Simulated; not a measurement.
# Rb$_{2}$PdCl$_{4}$: geometry relaxation (part 1 of 2)

System: Rb$_{2}$PdCl$_{4}$ (7 atoms in the cell).
Method: DFT, r2SCAN, plane waves, PAW, no spin polarisation.

The structure derives from a Materials Project entry. The geometry comes from this level: PBE. Figures and captions count atoms from 1; the log counts them from 0 in places.

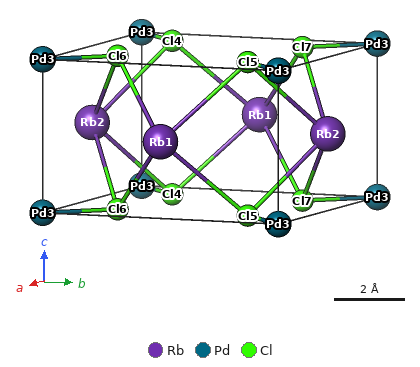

The input geometry (ball-and-stick view of the cell of the calculation, seen slightly off an axis; atoms are numbered from 1 in the order of the input). An atom can appear more than once, as a periodic image.

### The input
```yaml
crystal:
  lattice:
    - [7.3681333704, 0.0, 0.0]
    - [0.0, 7.3681333704, 0.0]
    - [0.0, 0.0, 4.453613534]
  atoms:
    - { symbol: Rb, position: [0.0, 0.5, 0.5] }
    - { symbol: Rb, position: [0.5, 0.0, 0.5] }
    - { symbol: Pd, position: [0.0, 0.0, 0.0] }
    - { symbol: Cl, position: [0.2237566094, 0.2237566094, 0.0] }
    - { symbol: Cl, position: [0.7762433906, 0.7762433906, 0.0] }
    - { symbol: Cl, position: [0.7762433906, 0.2237566094, 0.0] }
    - { symbol: Cl, position: [0.2237566094, 0.7762433906, 0.0] }
kpoints:
  mp_grid: { grid: [4, 4, 6] }
hamiltonian:
  xc: r2scan
scf:
  occupations: { method: fermi_dirac, width: 0.02 }
relax:
  f_tol: 0.005
  cell: {}
output:
  write_density: true
  write_potential: true
  elf: true
  volumetric_format: npy
```

Run on 4 threads of Arm Neoverse V2, 24 GiB of memory available, shared host.

Launch command:
```bash
dft run input.yaml --threads 4 --pin off --max-ram 5529MiB --backend cpu --events-out ev --progress --plain --runs-dir out
```

### Output
```
Engine: dft, aarch64-unknown-linux-gnu
Pseudopotentials: kind: paw
Pseudopotential: Rb, paw, valence charge 9, recommended cutoff 500 eV (meta_gga), Rb.paw
Pseudopotential: Pd, paw, valence charge 18, recommended cutoff 500 eV (meta_gga), Pd.paw
Pseudopotential: Cl, paw, valence charge 7, recommended cutoff 500 eV (meta_gga), Cl.paw
Functional definition: r2SCAN
  parameter k0 = 0.174
  parameter k1 = 0.065
  parameter a1 = 4.9479
  exchange = r2scan_x(k0 = k0, k1 = k1, a1 = a1)
  correlation = r2scan_c
Crystal: 7 atoms, lattice volume = 241.784 Å³
Basis set: ecut = 500 eV, 6105 PW (Γ), exchange–correlation on 216×216×144 points (64 copies of the dense FFT grid, shifted against one another)
Bands: 39, of which v1, the nominal top of the filled ones, is band 32 counted from 1 (31 counted from 0)
Symmetry: 16 space group operations
Space group: P4/mmm (ITA 123), of the structure as read, at distance tolerance 6.2e-5 Å
k-points: 24 of 96
Non-local potential: Rb, projectors of the file, l = 0: 3, l = 1: 2, l = 2: 2
Non-local potential: Pd, projectors of the file, l = 0: 2, l = 1: 2, l = 2: 2, l = 3: 1
Non-local potential: Cl, projectors of the file, l = 0: 2, l = 1: 2, l = 2: 2
PAW form: soft (Blöchl's): semilocal exchange-correlation on the pseudo side does not see the compensation charge
PAW frozen core: Rb, regenerated for the run's functional (the file was generated under x = pbe(κ = 0.804, μ = 0.2195149727645171), c = pbe(β = 0.06672455060314922))
PAW frozen core: Pd, regenerated for the run's functional (the file was generated under x = pbe(κ = 0.804, μ = 0.2195149727645171), c = pbe(β = 0.06672455060314922))
PAW frozen core: Cl, regenerated for the run's functional (the file was generated under x = pbe(κ = 0.804, μ = 0.2195149727645171), c = pbe(β = 0.06672455060314922))
PAW one-centre angular grid: Rb, 302 points (default); XC on 160 Gauss nodes
PAW one-centre angular grid: Pd, 590 points (default); XC on 160 Gauss nodes
PAW one-centre angular grid: Cl, 302 points (default); XC on 160 Gauss nodes
Initial density: superposition of atomic densities (neutral atoms: chi_scale 0, normalization atom), corrected by the library's trained network
Initial wavefunctions: pseudopotential atomic-orbital guess
Functional: x = r2scan, c = r2scan; τ floored in thin density (d = 2e-4 eV/Å³)
SCF iter   1: F=—  HF=-17887.142263 eV  |F-HF|=—  |Δ(HF+E_count)|=         —  Δρ=5.13e-3  dr2=2.36e-2  dr2_τ=7.72e-2  ethr=1.77e-3  ⟨swp⟩=8.3  Hψ=4424  notcnv=0  defer=3
preconditioner: auto → Resta (q_TF=auto, 2.186 Å⁻¹)  ε∞=3.0  [insulator: Δε(μ)=1.891 eV  Ē_g=12.067 eV  σ=0.020 eV  W_gap=1.00  n_scr=38 (ndim 8)  ℏωp=17.2 eV  f_vac=0.193  D(μ)=0.00/eV (n_scr^D=0)  ε∞_Penn≈3.0]
SCF iter   2: F=—  HF=-17887.203093 eV  |F-HF|=—  |Δ(HF+E_count)|=   6.08e-2  Δρ=2.74e-3  dr2=6.09e-3  dr2_τ=5.91e-4  ethr=3.69e-5  ⟨swp⟩=3.2  Hψ=2024  notcnv=0  defer=58
SCF iter   3: F=—  HF=-17887.204709 eV  |F-HF|=—  |Δ(HF+E_count)|=   1.62e-3  Δρ=1.15e-3  dr2=3.58e-3  dr2_τ=3.46e-4  ethr=9.52e-6  ⟨swp⟩=2.9  Hψ=1790  notcnv=0  defer=58
SCF iter   4: F=—  HF=-17887.204156 eV  |F-HF|=—  |Δ(HF+E_count)|=   5.53e-4  Δρ=2.36e-4  dr2=1.82e-4  dr2_τ=1.55e-5  ethr=5.60e-6  ⟨swp⟩=2.2  Hψ=1373  notcnv=0  defer=58
SCF iter   5: F=—  HF=-17887.204236 eV  |F-HF|=—  |Δ(HF+E_count)|=   7.98e-5  Δρ=7.25e-5  dr2=1.39e-5  dr2_τ=3.49e-6  ethr=2.84e-7  ⟨swp⟩=2.0  Hψ=1556  notcnv=0  defer=58
SCF iter   6: F=—  HF=-17887.204490 eV  |F-HF|=—  |Δ(HF+E_count)|=   2.54e-4  Δρ=2.50e-5  dr2=2.75e-6  dr2_τ=1.34e-7  ethr=2.17e-8  ⟨swp⟩=2.0  Hψ=1285  notcnv=0  defer=58
SCF iter   7: F=—  HF=-17887.204500 eV  |F-HF|=—  |Δ(HF+E_count)|=   1.07e-5  Δρ=6.12e-6  dr2=2.85e-7  dr2_τ=7.04e-9  ethr=4.29e-9  ⟨swp⟩=2.0  Hψ=1430  notcnv=0  defer=58
SCF iter   8: F=-17887.204502 eV  HF=-17887.204502 eV  |F-HF|=7.20e-8  |Δ(HF+E_count)|=   1.43e-6  Δρ=1.77e-6  dr2=1.58e-8  dr2_τ=4.27e-10  ethr=1.56e-10  ⟨swp⟩=9.9  Hψ=6644  notcnv=0
SCF 1 converged in 8 iterations: F = -17887.204502 eV  dr2 = 1.58e-8
  greatest PAW one-centre occupation: 1.003 electrons in one spin orbital (limit 2), on the Pd atom at site 2 (counted from 0), in its partial waves of l = 0
relax step   1: F+E_penalty+E_count = -17887.20450192 eV  Δ(F+E_penalty+E_count) = +0.000e0 eV  max|allowed force component| = 5.848e-2 eV/Å  Δτ_max = 0.0000 Å  P = -0.778 GPa  Ω = 241.784 Å³  (8 SCF iters, dr2 threshold 1.00e-7 eV, accepted)
Crystal: 7 atoms, lattice volume = 235.653 Å³
Basis set: ecut = 500 eV, 5961 PW (Γ), exchange–correlation on 216×216×144 points (64 copies of the dense FFT grid, shifted against one another)
Initial density: handed on by an earlier stage of this run
Initial wavefunctions: those handed on with the density
iter 1 solved again at ethr=1.03e-5 eV; its pass at ethr=3.10e-3 eV (dr2=6.57e-3 eV) is discarded
SCF iter   1: F=—  HF=-17887.190239 eV  |F-HF|=—  |Δ(HF+E_count)|=         —  Δρ=1.31e-3  dr2=6.54e-3  dr2_τ=2.27e-2  ethr=1.03e-5  ⟨swp⟩=3.2  Hψ=4661  notcnv=0
preconditioner: auto → Resta (q_TF=auto, 2.196 Å⁻¹)  ε∞=3.1  [insulator: Δε(μ)=1.931 eV  Ē_g=12.159 eV  σ=0.020 eV  W_gap=1.00  n_scr=38 (ndim 8)  ℏωp=17.4 eV  f_vac=0.184  D(μ)=0.00/eV (n_scr^D=0)  ε∞_Penn≈3.1]
SCF iter   2: F=—  HF=-17887.226713 eV  |F-HF|=—  |Δ(HF+E_count)|=   3.65e-2  Δρ=8.79e-4  dr2=2.05e-3  dr2_τ=1.93e-4  ethr=1.02e-5  ⟨swp⟩=3.5  Hψ=2053  notcnv=0
SCF iter   3: F=—  HF=-17887.226330 eV  |F-HF|=—  |Δ(HF+E_count)|=   3.83e-4  Δρ=3.87e-4  dr2=7.54e-4  dr2_τ=3.00e-5  ethr=3.21e-6  ⟨swp⟩=2.0  Hψ=1481  notcnv=0
SCF iter   4: F=—  HF=-17887.226184 eV  |F-HF|=—  |Δ(HF+E_count)|=   1.46e-4  Δρ=1.66e-4  dr2=1.55e-4  dr2_τ=6.13e-6  ethr=1.18e-6  ⟨swp⟩=2.2  Hψ=1349  notcnv=0
SCF iter   5: F=—  HF=-17887.226369 eV  |F-HF|=—  |Δ(HF+E_count)|=   1.86e-4  Δρ=7.89e-5  dr2=2.79e-5  dr2_τ=6.01e-7  ethr=2.42e-7  ⟨swp⟩=2.0  Hψ=1368  notcnv=0
SCF iter   6: F=—  HF=-17887.226379 eV  |F-HF|=—  |Δ(HF+E_count)|=   9.58e-6  Δρ=1.87e-5  dr2=2.00e-6  dr2_τ=9.27e-8  ethr=4.36e-8  ⟨swp⟩=2.0  Hψ=1452  notcnv=0
SCF iter   7: F=-17887.226382 eV  HF=-17887.226382 eV  |F-HF|=6.51e-7  |Δ(HF+E_count)|=   2.93e-6  Δρ=5.37e-6  dr2=2.11e-7  dr2_τ=3.79e-9  ethr=1.09e-9  ⟨swp⟩=10.0  Hψ=7043  notcnv=0
SCF 2 converged in 7 iterations: F = -17887.226382 eV  dr2 = 2.11e-7
relax step   2: F+E_penalty+E_count = -17887.22638240 eV  Δ(F+E_penalty+E_count) = -2.188e-2 eV  max|allowed force component| = 5.619e-3 eV/Å  Δτ_max = 0.0084 Å  P = -0.365 GPa  Ω = 235.653 Å³  energy of the carried Pulay correction = +1.183e-3 eV  (7 SCF iters, dr2 threshold 7.00e-7 eV, accepted)
Crystal: 7 atoms, lattice volume = 228.047 Å³
Basis set: ecut = 500 eV, 5855 PW (Γ), exchange–correlation on 216×216×144 points (64 copies of the dense FFT grid, shifted against one another)
iter 1 solved again at ethr=1.42e-5 eV; its pass at ethr=3.10e-3 eV (dr2=9.06e-3 eV) is discarded
SCF iter   1: F=—  HF=-17887.194472 eV  |F-HF|=—  |Δ(HF+E_count)|=         —  Δρ=1.74e-3  dr2=9.96e-3  dr2_τ=4.46e-2  ethr=1.42e-5  ⟨swp⟩=3.8  Hψ=5241  notcnv=0
preconditioner: auto → Resta (q_TF=auto, 2.208 Å⁻¹)  ε∞=3.1  [insulator: Δε(μ)=1.917 eV  Ē_g=12.234 eV  σ=0.020 eV  W_gap=1.00  n_scr=38 (ndim 8)  ℏωp=17.7 eV  f_vac=0.169  D(μ)=0.00/eV (n_scr^D=0)  ε∞_Penn≈3.1]
SCF iter   2: F=—  HF=-17887.236329 eV  |F-HF|=—  |Δ(HF+E_count)|=   4.19e-2  Δρ=1.13e-3  dr2=3.22e-3  dr2_τ=2.56e-4  ethr=1.42e-5  ⟨swp⟩=3.9  Hψ=2094  notcnv=0
SCF iter   3: F=—  HF=-17887.235756 eV  |F-HF|=—  |Δ(HF+E_count)|=   5.74e-4  Δρ=5.30e-4  dr2=1.22e-3  dr2_τ=5.97e-5  ethr=5.04e-6  ⟨swp⟩=2.1  Hψ=1558  notcnv=0
SCF iter   4: F=—  HF=-17887.235501 eV  |F-HF|=—  |Δ(HF+E_count)|=   2.55e-4  Δρ=2.06e-4  dr2=1.46e-4  dr2_τ=9.17e-6  ethr=1.91e-6  ⟨swp⟩=2.8  Hψ=1699  notcnv=0
SCF iter   5: F=—  HF=-17887.235731 eV  |F-HF|=—  |Δ(HF+E_count)|=   2.30e-4  Δρ=8.31e-5  dr2=3.01e-5  dr2_τ=9.14e-7  ethr=2.28e-7  ⟨swp⟩=2.0  Hψ=1222  notcnv=0
SCF iter   6: F=—  HF=-17887.235751 eV  |F-HF|=—  |Δ(HF+E_count)|=   2.05e-5  Δρ=1.91e-5  dr2=1.90e-6  dr2_τ=7.84e-8  ethr=4.71e-8  ⟨swp⟩=2.2  Hψ=1430  notcnv=0
SCF iter   7: F=-17887.235756 eV  HF=-17887.235756 eV  |F-HF|=6.26e-7  |Δ(HF+E_count)|=   4.53e-6  Δρ=5.13e-6  dr2=1.68e-7  dr2_τ=2.80e-9  ethr=7.57e-10  ⟨swp⟩=10.0  Hψ=6933  notcnv=0
SCF 3 converged in 7 iterations: F = -17887.235756 eV  dr2 = 1.68e-7
relax step   3: F+E_penalty+E_count = -17887.23575632 eV  Δ(F+E_penalty+E_count) = -9.374e-3 eV  max|allowed force component| = 1.124e-3 eV/Å  Δτ_max = 0.0176 Å  P = +0.061 GPa  Ω = 228.047 Å³  energy of the carried Pulay correction = +2.693e-3 eV  (7 SCF iters, dr2 threshold 4.84e-7 eV, accepted)
Crystal: 7 atoms, lattice volume = 229.041 Å³
Basis set: ecut = 500 eV, 5871 PW (Γ), exchange–correlation on 216×216×144 points (64 copies of the dense FFT grid, shifted against one another)
iter 1 solved again at ethr=2.14e-7 eV; its pass at ethr=3.10e-3 eV (dr2=1.37e-4 eV) is discarded
SCF iter   1: F=—  HF=-17887.233933 eV  |F-HF|=—  |Δ(HF+E_count)|=         —  Δρ=2.30e-4  dr2=1.40e-4  dr2_τ=1.02e-3  ethr=2.14e-7  ⟨swp⟩=2.0  Hψ=4578  notcnv=0
preconditioner: auto → Resta (q_TF=auto, 2.206 Å⁻¹)  ε∞=3.1  [insulator: Δε(μ)=1.907 eV  Ē_g=12.170 eV  σ=0.020 eV  W_gap=1.00  n_scr=38 (ndim 8)  ℏωp=17.7 eV  f_vac=0.172  D(μ)=0.00/eV (n_scr^D=0)  ε∞_Penn≈3.1]
SCF iter   2: F=—  HF=-17887.235535 eV  |F-HF|=—  |Δ(HF+E_count)|=   1.60e-3  Δρ=1.50e-4  dr2=5.06e-5  dr2_τ=2.58e-6  ethr=2.14e-7  ⟨swp⟩=2.2  Hψ=1876  notcnv=0
SCF iter   3: F=—  HF=-17887.235529 eV  |F-HF|=—  |Δ(HF+E_count)|=   6.47e-6  Δρ=7.18e-5  dr2=1.87e-5  dr2_τ=7.96e-7  ethr=7.91e-8  ⟨swp⟩=2.4  Hψ=1427  notcnv=0
SCF iter   4: F=—  HF=-17887.235517 eV  |F-HF|=—  |Δ(HF+E_count)|=   1.18e-5  Δρ=4.10e-5  dr2=7.40e-6  dr2_τ=4.76e-7  ethr=2.91e-8  ⟨swp⟩=2.2  Hψ=1458  notcnv=0
SCF iter   5: F=—  HF=-17887.235747 eV  |F-HF|=—  |Δ(HF+E_count)|=   2.30e-4  Δρ=1.26e-5  dr2=5.54e-7  dr2_τ=1.85e-8  ethr=1.16e-8  ⟨swp⟩=2.0  Hψ=1286  notcnv=0
SCF iter   6: F=—  HF=-17887.235747 eV  |F-HF|=—  |Δ(HF+E_count)|=   4.00e-7  Δρ=2.78e-6  dr2=3.62e-8  dr2_τ=1.10e-9  ethr=8.65e-10  ⟨swp⟩=2.1  Hψ=1481  notcnv=0
SCF iter   7: F=-17887.235747 eV  HF=-17887.235747 eV  |F-HF|=1.14e-8  |Δ(HF+E_count)|=   7.90e-8  Δρ=7.67e-7  dr2=2.87e-9  dr2_τ=8.79e-11  ethr=2.08e-11  ⟨swp⟩=8.8  Hψ=5996  notcnv=0
SCF 4 converged in 7 iterations: F = -17887.235747 eV  dr2 = 2.87e-9
relax step   4: F+E_penalty+E_count = -17887.23574750 eV  Δ(F+E_penalty+E_count) = +8.819e-6 eV  max|allowed force component| = 4.162e-4 eV/Å  Δτ_max = 0.0034 Å  P = +0.001 GPa  Ω = 229.041 Å³  energy of the carried Pulay correction = +2.493e-3 eV  (7 SCF iters, dr2 threshold 1.33e-8 eV, accepted)
Basis set: ecut = 500 eV, 5871 PW (Γ), exchange–correlation on 216×216×128 points (64 copies of the dense FFT grid, shifted against one another)
Initial wavefunctions: pseudopotential atomic-orbital guess (no wavefunctions were taken with the density)
iter 1 solved again at ethr=2.18e-7 eV; its pass at ethr=3.10e-3 eV (dr2=1.39e-4 eV) is discarded
SCF iter   1: F=—  HF=-17887.233211 eV  |F-HF|=—  |Δ(HF+E_count)|=         —  Δρ=8.75e-5  dr2=2.03e-6  dr2_τ=1.53e-5  ethr=2.18e-7  ⟨swp⟩=3.5  Hψ=7247  notcnv=0
preconditioner: auto → Resta (q_TF=auto, 2.206 Å⁻¹)  ε∞=3.1  [insulator: Δε(μ)=1.909 eV  Ē_g=12.178 eV  σ=0.020 eV  W_gap=1.00  n_scr=38 (ndim 8)  ℏωp=17.7 eV  f_vac=0.173  D(μ)=0.00/eV (n_scr^D=0)  ε∞_Penn≈3.1]
SCF iter   2: F=—  HF=-17887.233468 eV  |F-HF|=—  |Δ(HF+E_count)|=   2.57e-4  Δρ=4.52e-5  dr2=7.38e-7  dr2_τ=7.56e-7  ethr=3.18e-9  ⟨swp⟩=2.0  Hψ=1704  notcnv=0
SCF iter   3: F=—  HF=-17887.233470 eV  |F-HF|=—  |Δ(HF+E_count)|=   1.92e-6  Δρ=1.86e-5  dr2=9.37e-7  dr2_τ=1.04e-7  ethr=1.15e-9  ⟨swp⟩=2.0  Hψ=1471  notcnv=0
SCF iter   4: F=—  HF=-17887.233470 eV  |F-HF|=—  |Δ(HF+E_count)|=   1.32e-7  Δρ=3.15e-6  dr2=1.18e-8  dr2_τ=3.41e-9  ethr=1.15e-9  ⟨swp⟩=2.0  Hψ=1680  notcnv=0
SCF iter   5: F=—  HF=-17887.233470 eV  |F-HF|=—  |Δ(HF+E_count)|=   9.16e-9  Δρ=5.98e-7  dr2=1.08e-9  dr2_τ=3.55e-10  ethr=1.84e-11  ⟨swp⟩=2.0  Hψ=1608  notcnv=0
SCF iter   6: F=—  HF=-17887.233470 eV  |F-HF|=—  |Δ(HF+E_count)|=  1.35e-10  Δρ=1.64e-7  dr2=8.21e-11  dr2_τ=5.28e-12  ethr=1.69e-12  ⟨swp⟩=2.0  Hψ=1114  notcnv=0
SCF iter   7: F=-17887.233470 eV  HF=-17887.233470 eV  |F-HF|=2.55e-11  |Δ(HF+E_count)|=  1.16e-10  Δρ=3.50e-8  dr2=9.05e-12  dr2_τ=3.43e-13  ethr=1.00e-12  ⟨swp⟩=6.5  Hψ=4510  notcnv=0
SCF 5 converged in 7 iterations: F = -17887.233470 eV  dr2 = 9.05e-12
relax step   5: F+E_penalty+E_count = -17887.23346980 eV  Δ(F+E_penalty+E_count) = +2.278e-3 eV  max|allowed force component| = 4.490e-4 eV/Å  Δτ_max = 0.0000 Å  P = -0.003 GPa  Ω = 229.041 Å³  stress off target by 2.58e-2 GPa  SCF on the basis re-selected at this cell (its energy is not comparable with the rows above)  (7 SCF iters)
```

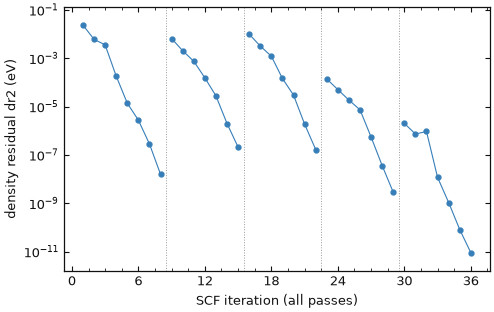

Convergence of the self-consistent field: density residual dr2 against the SCF iteration. The dotted lines part the SCF passes of the relaxation: geometry steps, rejected trials and re-solves on a re-selected basis. The 5 passes take 7 to 8 iterations each, 36 in all.

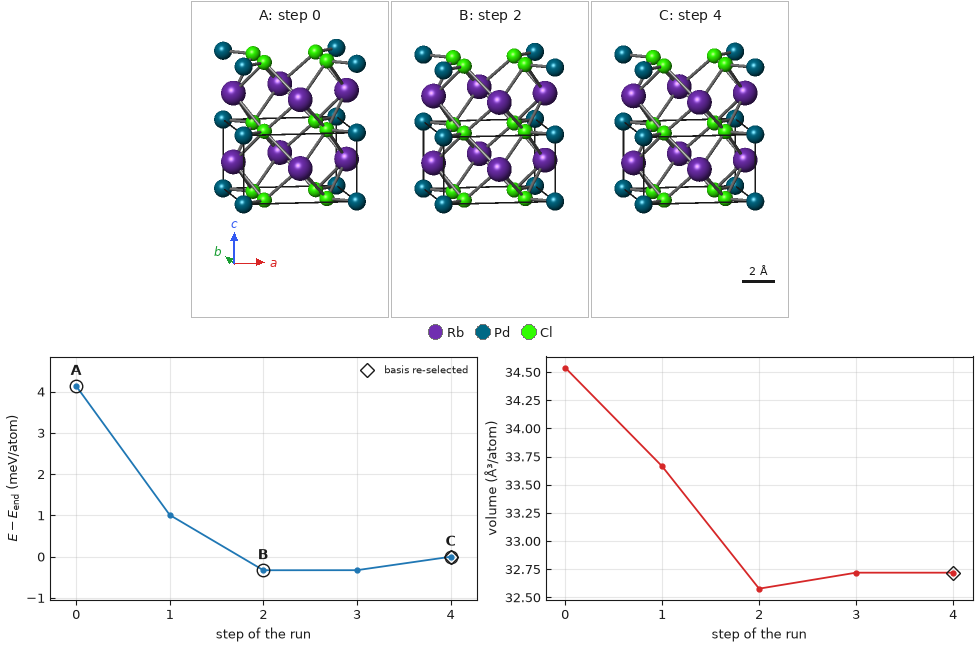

Frames of the relaxation (ball-and-stick view of the cell of the calculation, repeated 1 × 1 × 2, seen slightly off an axis) above the curves, on which the letters mark them (the first geometry is step 0 here and step 1 in the log).

Cost: the r2SCAN relaxation behind this (7 atoms in its input) took 32 s of wall time on 4 threads of Arm Neoverse V2. The machine was shared with other jobs. The program was a development build.
